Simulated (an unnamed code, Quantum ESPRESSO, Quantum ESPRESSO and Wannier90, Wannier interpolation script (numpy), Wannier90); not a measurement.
## Spin Hall response of Ta

How well does Ta turn a charge current into a spin current?

Program: Quantum ESPRESSO and Wannier90. Level of theory: PBE, plane waves, spinors with spin–orbit coupling; Wannier interpolation. Results are calculated unless marked as measured.

### Step 1. The starting structure

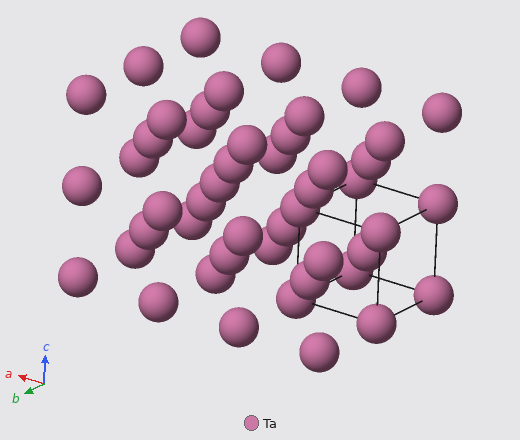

The cell as given, from a free direction (tantalum pink). 3×2×2 cells are drawn. This picture shows the conventional cell, with its axes. Some periodic images of atoms are drawn too.

The cell is taken from the Crystallography Open Database. 

### Step 2. The state with spin–orbit coupling

A spin Hall current needs spin–orbit coupling here, so the states are spinors from the start. The run fixes the density and the energy scale for the windows of the Wannier step.

File scf.in:

```
&control
  calculation = 'scf', prefix = 'w', outdir = './tmp', pseudo_dir = './pseudo'
/
&system
  ibrav = 0, nat = 1, ntyp = 1
  ecutwfc = 49
  occupations = 'smearing', smearing = 'gauss', degauss = 0.009996
  nbnd = 29
  noncolin = .true., lspinorb = .true.
/
&electrons
  conv_thr = 1e-09, mixing_beta = 0.1, mixing_mode = 'plain', electron_maxstep = 100
/
CELL_PARAMETERS angstrom
 -1.65128000 1.65128000 1.65128000
 1.65128000 -1.65128000 1.65128000
 1.65128000 1.65128000 -1.65128000
ATOMIC_SPECIES
 Ta 1.0 Ta.upf
ATOMIC_POSITIONS crystal
 Ta 0.00000000 0.00000000 0.00000000
K_POINTS automatic
 9 9 9 0 0 0
```

Launch:

```console
$ OMP_NUM_THREADS=1 mpirun -n 2 pw.x -nk 2 -in scf.in > scf.out
```

What it wrote:

```text
[excerpt: banner, timings and solver notes left out]
Program PWSCF v.7.5 starts
     bravais-lattice index     =            0
     lattice parameter (alat)  =       5.4048  a.u.
     unit-cell volume          =     121.5399 (a.u.)^3
     number of atoms/cell      =            1
     number of atomic types    =            1
     number of electrons       =        13.00
     number of Kohn-Sham states=           29
     kinetic-energy cutoff     =      49.0000  Ry
     charge density cutoff     =     196.0000  Ry
     scf convergence threshold =      1.0E-09
     mixing beta               =       0.1000
     number of iterations used =            8  plain     mixing
     Exchange-correlation= PBE
                           (   1   4   3   4   0   0   0)
     Non magnetic calculation with spin-orbit
     celldm(1)=   5.404807  celldm(2)=   0.000000  celldm(3)=   0.000000
     celldm(4)=   0.000000  celldm(5)=   0.000000  celldm(6)=   0.000000
     crystal axes: (cart. coord. in units of alat)
               a(1) = (  -0.577350   0.577350   0.577350 )
               a(2) = (   0.577350  -0.577350   0.577350 )
               a(3) = (   0.577350   0.577350  -0.577350 )
     reciprocal axes: (cart. coord. in units 2 pi/alat)
               b(1) = ( -0.000000  0.866025  0.866025 )
               b(2) = (  0.866025 -0.000000  0.866025 )
               b(3) = (  0.866025  0.866025  0.000000 )
     PseudoPot. # 1 for Ta read from file:
     ./pseudo/Ta.upf
     Pseudo is Norm-conserving + core correction, Zval = 13.0
     Generated using ONCVPSP code by D. R. Hamann
     atomic species   valence    mass     pseudopotential
     Ta               13.00     1.00000     Ta( 1.00)
     48 Sym. Ops., with inversion, found
   Cartesian axes
     site n.     atom                  positions (alat units)
         1        Ta     tau(   1) = (   0.0000000   0.0000000   0.0000000  )
     number of k points=    35  Gaussian smearing, width (Ry)=  0.0100
                       cart. coord. in units 2pi/alat
        k(    1) = (   0.0000000   0.0000000   0.0000000), wk =   0.0013717
        k(    2) = (   0.0962250   0.0962250   0.0000000), wk =   0.0164609
        k(    3) = (   0.1924501   0.1924501   0.0000000), wk =   0.0164609
        k(    4) = (   0.2886751   0.2886751   0.0000000), wk =   0.0164609
        k(    5) = (   0.3849002   0.3849002   0.0000000), wk =   0.0164609
        k(    6) = (   0.1924501   0.0962250   0.0962250), wk =   0.0329218
        k(    7) = (   0.2886751   0.1924501   0.0962250), wk =   0.0658436
        k(    8) = (   0.3849002   0.2886751   0.0962250), wk =   0.0658436
[... cut ...]
    24.3658  24.3658  28.0541  28.0541  28.8008  28.8008  31.4526  31.4526
    37.7009  37.7009  39.0568  39.0568  41.2994
          k =-0.0000-0.0000 0.5774 (   707 PWs)   bands (ev):
   -48.3146 -48.3146 -21.3953 -21.3953 -12.8979 -12.8979 -12.7521 -12.7521
    15.6684  15.6684  15.9617  15.9617  20.6686  20.6686  21.2948  21.2948
    23.2887  23.2887  23.5557  23.5557  33.1125  33.1125  34.5565  34.5565
    34.7728  34.7728  40.0213  40.0213  42.9838
          k = 0.0000-0.0962 0.6736 (   707 PWs)   bands (ev):
   -48.2937 -48.2937 -21.4447 -21.4447 -13.0052 -13.0052 -12.8167 -12.8167
    15.3430  15.3430  15.5615  15.5615  21.0975  21.0975  21.7621  21.7621
    25.0164  25.0164  25.7135  25.7135  29.9289  29.9289  31.4435  31.4435
    36.9211  36.9211  40.1352  40.1353  40.8943
          k =-0.7698-0.0962-0.0962 (   703 PWs)   bands (ev):
   -48.2838 -48.2838 -21.4667 -21.4667 -13.0255 -13.0255 -12.8731 -12.8731
    15.1503  15.1503  15.2071  15.2071  21.2312  21.2312  24.0059  24.0059
    24.1850  24.1850  27.7577  27.7577  28.9284  28.9284  29.0403  29.0403
    37.0717  37.0717  40.3555  40.3555  40.4379
          k = 0.0000 0.0000 0.7698 (   691 PWs)   bands (ev):
   -48.2743 -48.2743 -21.4866 -21.4866 -12.9951 -12.9951 -12.9723 -12.9723
    14.8060  14.8060  14.8641  14.8641  23.4825  23.4825  24.2303  24.2303
    25.1166  25.1166  26.0177  26.0177  28.2821  28.2821  29.3045  29.3045
    35.0942  35.0942  40.9406  40.9406  41.3578
     the Fermi energy is    18.4853 ev
!    total energy              =    -130.46635823 Ry
     estimated scf accuracy    <          5.8E-11 Ry
     smearing contrib. (-TS)   =      -0.00153944 Ry
     internal energy E=F+TS    =    -130.46481879 Ry
     The total energy is F=E-TS. E is the sum of the following terms:
     one-electron contribution =     -16.90336692 Ry
     hartree contribution      =      14.69186078 Ry
     xc contribution           =     -29.70548916 Ry
     ewald contribution        =     -98.54782349 Ry
     convergence has been achieved in  14 iterations
     XML data file, charge density, pseudopotentials, collected wavefunctions
     Called by init_run:
     Called by electrons:
     Called by c_bands:
     Called by *egterg:
     Called by h_psi:
                                        0.00s GPU  (     901 calls)
     General routines
     Parallel routines
=------------------------------------------------------------------------------=
   JOB DONE.
=------------------------------------------------------------------------------=
=------------------------------------------------------------------------------=
   JOB DONE.
=------------------------------------------------------------------------------=
```

Wall time 9.7 s (2 MPI ranks of Intel Xeon 6975P-C (Granite Rapids), shared host); 19 s of CPU time.

Numbers from this step:

| Quantity | Value |
| --- | --- |
| Fermi energy | 18.49 eV |

The run, held to time reversal, converged; its Fermi energy lies at 18.49 eV on this program's zero.

### Step 3. Reference path

A path that lies mostly off the mesh serves as the test of the interpolation.

File bands.in:

```
&control
  calculation = 'bands', prefix = 'w', outdir = './tmp', pseudo_dir = './pseudo', verbosity = 'low'
/
&system
  ibrav = 0, nat = 1, ntyp = 1
  ecutwfc = 49
  occupations = 'smearing', smearing = 'gauss', degauss = 0.009996
  nbnd = 29
  noncolin = .true., lspinorb = .true.
/
&electrons
  conv_thr = 1e-09, mixing_beta = 0.1, mixing_mode = 'plain', electron_maxstep = 100, diago_full_acc = .true.
/
CELL_PARAMETERS angstrom
 -1.65128000 1.65128000 1.65128000
 1.65128000 -1.65128000 1.65128000
 1.65128000 1.65128000 -1.65128000
ATOMIC_SPECIES
 Ta 1.0 Ta.upf
ATOMIC_POSITIONS crystal
 Ta 0.00000000 0.00000000 0.00000000
K_POINTS crystal_b
6
 0.00000000 0.00000000 0.00000000 10
 0.50000000 -0.50000000 0.50000000 10
 0.00000000 0.00000000 0.50000000 10
 0.00000000 0.00000000 0.00000000 10
 0.25000000 0.25000000 0.25000000 10
 0.50000000 -0.50000000 0.50000000 10
```

Launch:

```console
$ OMP_NUM_THREADS=1 mpirun -n 2 pw.x -nk 2 -in bands.in > bands.out
```

What it wrote:

```text
[excerpt: banner, timings and solver notes left out]
[banner, memory and clock lines left out]
     bravais-lattice index     =            0
     lattice parameter (alat)  =       5.4048  a.u.
     unit-cell volume          =     121.5399 (a.u.)^3
     number of atoms/cell      =            1
     number of atomic types    =            1
     number of electrons       =        13.00
     number of Kohn-Sham states=           29
     kinetic-energy cutoff     =      49.0000  Ry
     charge density cutoff     =     196.0000  Ry
     Exchange-correlation= PBE
[...]
25.0649  25.0649  26.5336  26.5336  28.1019  28.1019  28.3488  28.3488
    34.8441  34.8441  41.2649  41.2649  41.2918
          k = 0.0000 0.8660 0.0000 (   682 PWs)   bands (ev):
   -48.2689 -48.2689 -21.4979 -21.4979 -13.0026 -13.0026 -13.0026 -13.0026
    14.6590  14.6590  14.6590  14.6590  25.1345  25.1345  25.1345  25.1345
    25.4511  25.4511  25.7536  25.7536  27.7544  27.7544  27.7544  27.7544
    34.1702  34.1702  41.5503  41.5503  41.5503
     XML data file, pseudopotentials, collected wavefunctions
                                        0.00s GPU  (    1020 calls)
                                        0.00s GPU  (    1020 calls)
```

Elapsed: 5.9 s, on 2 MPI ranks; 11 s of CPU time.

### Step 4. States on the Wannier mesh

This interface needs every point of a uniform mesh, without symmetry, and many empty states for the outer window.

File nscf.in:

```
&control
  calculation = 'nscf', prefix = 'w', outdir = './tmp', pseudo_dir = './pseudo', verbosity = 'low'
/
&system
  ibrav = 0, nat = 1, ntyp = 1
  ecutwfc = 49
  occupations = 'smearing', smearing = 'gauss', degauss = 0.009996
  nbnd = 46
  noncolin = .true., lspinorb = .true.
  nosym = .true., noinv = .true.
/
&electrons
  conv_thr = 1e-09, mixing_beta = 0.1, mixing_mode = 'plain', electron_maxstep = 100, diago_full_acc = .true.
/
CELL_PARAMETERS angstrom
 -1.65128000 1.65128000 1.65128000
 1.65128000 -1.65128000 1.65128000
 1.65128000 1.65128000 -1.65128000
ATOMIC_SPECIES
 Ta 1.0 Ta.upf
ATOMIC_POSITIONS crystal
 Ta 0.00000000 0.00000000 0.00000000
K_POINTS crystal
216
 0.0000000000 0.0000000000 0.0000000000 0.00462963
 0.0000000000 0.0000000000 0.1666666667 0.00462963
 0.0000000000 0.0000000000 0.3333333333 0.00462963
 ... (the rest of the uniform mesh)
```

Launch:

```console
$ OMP_NUM_THREADS=1 mpirun -n 2 pw.x -nk 2 -in nscf.in > nscf.out
```

What it wrote:

```text
[excerpt: banner, timings and solver notes left out]
[banner, memory and clock lines left out]
     bravais-lattice index     =            0
     lattice parameter (alat)  =       5.4048  a.u.
     unit-cell volume          =     121.5399 (a.u.)^3
     number of atoms/cell      =            1
     number of atomic types    =            1
     number of electrons       =        13.00
     number of Kohn-Sham states=           46
     kinetic-energy cutoff     =      49.0000  Ry
     charge density cutoff     =     196.0000  Ry
[...]
Dense  grid:     5481 G-vectors     FFT dimensions: (  25,  25,  25)
     The potential is recalculated from file :
     ./tmp/w.save/charge-density
     Starting wfcs are   20 randomized atomic wfcs +   26 random wfcs
     Band Structure Calculation
     End of band structure calculation
     Number of k-points >= 100: set verbosity='high' to print the bands.
     the Fermi energy is    18.3998 ev
     (compare with:    18.4853 eV, computed in scf)
     XML data file, pseudopotentials, collected wavefunctions
                                        0.00s GPU  (    3934 calls)
                                        0.00s GPU  (    3934 calls)
```

It took 42 s on 2 MPI ranks.

### Step 5. Overlaps, projections and spin matrices

Overlaps between neighbouring points give spreads and the position operator; the spin matrices serve the spin current.

File pw2wan.in:

```
&inputpp
  outdir = './tmp', prefix = 'w', seedname = 'w'
  write_mmn = .true., write_amn = .true., write_spn = .true., spn_formatted = .true.
/
```

Launch:

```console
$ OMP_NUM_THREADS=1 mpirun -n 2 pw2wannier90.x -in pw2wan.in > pw2wannier90.out
```

What it wrote:

```text
[excerpt: banner, timings and solver notes left out]
[banner, memory and clock lines left out]
     Reading nscf_save data
     ./tmp/w.save/
     IMPORTANT: XC functional enforced from input :
     Exchange-correlation= PBE
                           (   1   4   3   4   0   0   0)
     Any further DFT definition will be discarded
     Please, verify this is what you really want
     Reading collected, re-writing distributed wavefunctions
      Spin CASE ( non-collinear )
  Wannier mode is: standalone
  -----------------
  *** Reading nnkp
  -----------------
[...]
0.000000    0.000000    0.000000  1  1  1    1.000000
[... cut ...]
  *** Compute  A projections
  Number of local k points =      216
  AMN calculated
  ---------------
  *** Compute  M
  ---------------
  Number of local k points =      216
  MMN calculated
  ------------------
  *** Compute  Spin
  ------------------
  Number of local k points =      216
  SPIN calculated
  *** Orbital terms are not computed
  *** SHC terms are not computed
  ----------------
  *** Write bands
  ----------------
  *** Plot info is not printed
  *** Parity info is not printed
  ------------
  *** Stop pp
  ------------
     Internal routines:
     Internal routines:
```

Elapsed: 16 s, on 2 MPI ranks.

### Step 6. Wannier90

The subspace is chosen for smoothness across the zone with the frozen states kept; with no localisation steps the functions are the projections of the trial orbitals on that subspace.

File w.win:

```
num_wann = 18
num_bands = 38
exclude_bands = 1-8
dis_win_max = 58.65
dis_froz_max = 21.49
dis_num_iter = 100
dis_conv_tol = 1e-7
dis_mix_ratio = 0.8
num_iter = 0
conv_tol = 1e-6
conv_window = 4
num_print_cycles = 50
guiding_centres = true
spinors = true
spn_formatted = true
write_u_matrices = true
begin projections
f=0.000000,0.000000,0.000000:s;p;d
end projections
begin unit_cell_cart
ang
 -1.65128000 1.65128000 1.65128000
 1.65128000 -1.65128000 1.65128000
 1.65128000 1.65128000 -1.65128000
end unit_cell_cart
begin atoms_frac
Ta 0.00000000 0.00000000 0.00000000
end atoms_frac
mp_grid = 6 6 6
begin kpoints
 0.0000000000 0.0000000000 0.0000000000
 0.0000000000 0.0000000000 0.1666666667
 0.0000000000 0.0000000000 0.3333333333
 ... (the rest of the uniform mesh)
end kpoints
```

Launch:

```console
$ OMP_NUM_THREADS=1 mpirun -n 2 wannier90.x w > wannier90.out
```

What it wrote:

```text
[excerpt: banners, tables of k-points and intermediate centres left out]
                                    SYSTEM
                                    ------
                              Lattice Vectors (Ang)
                    a_1    -1.651280   1.651280   1.651280
                    a_2     1.651280  -1.651280   1.651280
                    a_3     1.651280   1.651280  -1.651280
                   Unit Cell Volume:      18.01035  (Ang^3)
                        Reciprocal-Space Vectors (Ang^-1)
                    b_1     0.000000   1.902520   1.902520
                    b_2     1.902520   0.000000   1.902520
                    b_3     1.902520   1.902520  -0.000000
 *----------------------------------------------------------------------------*
 |   Site       Fractional Coordinate          Cartesian Coordinate (Ang)     |
 +----------------------------------------------------------------------------+
 | ta   1   0.00000   0.00000   0.00000   |    0.00000   0.00000   0.00000    |
 *----------------------------------------------------------------------------*
                                ------------
                                K-POINT GRID
                                ------------
             Grid size =  6 x  6 x  6      Total points =  216
 *---------------------------------- MAIN ------------------------------------*
 |  Number of Wannier Functions               :                18             |
 |  Number of Objective Wannier Functions     :                18             |
 |  Number of input Bloch states              :                38             |
 |  Output verbosity (1=low, 5=high)          :                 1             |
[... cut ...]
 |  Iter     Omega_I(i-1)      Omega_I(i)      Delta (frac.)   |<-- DIS
 +---------------------------------------------------------------------+<-- DIS
[... further iterations ...]
             <<<      Delta < 1.000E-07  over  3 iterations     >>>
             <<< Disentanglement convergence criteria satisfied >>>
        Final Omega_I    17.95760643 (Ang^2)
 +----------------------------------------------------------------------------+
 Writing checkpoint file w.chk... done
 *------------------------------- WANNIERISE ---------------------------------*
[... further iterations ...]
 | Iter  Delta Spread     RMS Gradient      Spread (Ang^2)  |<-- CONV
 +--------------------------------------------------------------------+<-- CONV
 Initial State
      0     0.308E+02     0.0000000000       30.8293487359  <-- CONV
 Final State
  WF centre and spread    1  ( -0.000000, -0.000000,  0.000000 )     2.21023055
  WF centre and spread    2  ( -0.000000,  0.000000,  0.000000 )     2.21023055
  WF centre and spread    3  ( -0.000000, -0.000000,  0.000000 )     2.41456385
  WF centre and spread    4  ( -0.000000,  0.000000, -0.000000 )     2.41456385
  WF centre and spread    5  (  0.000000, -0.000000,  0.000000 )     2.41470159
  WF centre and spread    6  ( -0.000000,  0.000000,  0.000000 )     2.41470159
  WF centre and spread    7  (  0.000000,  0.000000,  0.000000 )     2.41470159
  WF centre and spread    8  ( -0.000000, -0.000000,  0.000000 )     2.41470159
  WF centre and spread    9  ( -0.000000, -0.000000,  0.000000 )     1.32461187
  WF centre and spread   10  ( -0.000000,  0.000000,  0.000000 )     1.32461187
  WF centre and spread   11  ( -0.000000, -0.000000,  0.000000 )     1.10374927
  WF centre and spread   12  ( -0.000000,  0.000000,  0.000000 )     1.10374927
  WF centre and spread   13  (  0.000000, -0.000000,  0.000000 )     1.10374927
  WF centre and spread   14  ( -0.000000,  0.000000,  0.000000 )     1.10374927
  WF centre and spread   15  (  0.000000, -0.000000,  0.000000 )     1.32461653
  WF centre and spread   16  (  0.000000, -0.000000,  0.000000 )     1.32461653
  WF centre and spread   17  (  0.000000, -0.000000,  0.000000 )     1.10374986
  WF centre and spread   18  (  0.000000,  0.000000,  0.000000 )     1.10374986
  Sum of centres and spreads ( -0.000000, -0.000000,  0.000000 )    30.82934874
         Spreads (Ang^2)       Omega I      =    17.957606433
        ================       Omega D      =     0.003704507
                               Omega OD     =    12.868037797
    Final Spread (Ang^2)       Omega Total  =    30.829348736
 Writing checkpoint file w.chk... done
 *---------------------------------------------------------------------------*
 |                               PLOTTING                                    |
 *---------------------------------------------------------------------------*
 All done: wannier90 exiting
```

Read from the output:

| Item | Value |
| --- | --- |
| gauge-invariant spread | 17.96 Å² |
| diagonal spread | 0.003705 Å² |
| off-diagonal spread | 12.87 Å² |
| total spread | 30.83 Å² |

(Continued in part 2 of 2.)

[Logs and program files are shortened in this print: banners, set-up blocks, solver, clock and traceback lines can be left out without a mark of their own.]

[Logs are printed without paths, hosts, clocks, repeated set-up lines and the standing remarks that a program may print on its own settings, such as how far it seeks lower states.]

[Hosts, paths, dates, database ids (printed as entryN), source tags and the programs' standing remarks are cut or masked in the printed files.]

[Where a cell is said to come from a database of computed structures, the database is the Materials Project.]

[Lattice constants of own cells that a recipe calls measured were typed without a cited source.]
